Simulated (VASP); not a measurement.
# The crystal structure of NiSi₂

NiSi₂ (space group Fm3̄m, No. 225); a = 5.441 Å. Cell and atoms were relaxed with PBE in VASP.

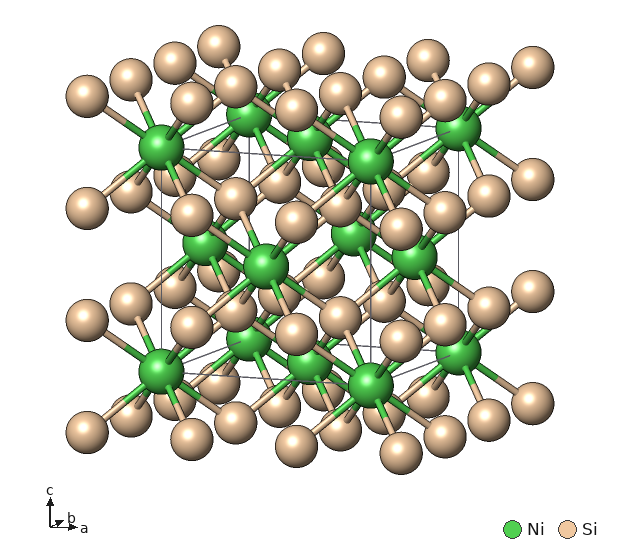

The frame is the conventional cell. Atoms beyond the cell are drawn where they complete the neighbours of those inside.

## Exercises

1. By how many Si atoms is Ni surrounded, and in which shape?
2. And seen from Si: to which atoms is it bound?
3. Which formula do these two numbers give?

## Answers

1. Eight Si, at the corners of a regular cube, 2.36 Å away.
2. To four Ni.
3. Each Ni has 8 bonds to Si and each Si has 4 to Ni, so there are 8/4 = 2 Si for each Ni: NiSi₂.

Cost of the run (VASP, cell relaxation, PBE, spin-polarised, Si2Ni, 3 atoms, k-mesh 7×7×7, cutoff 520 eV): 38 s of wall time on 2 MPI ranks of AMD EPYC 7R43 (Zen 3), shared host.
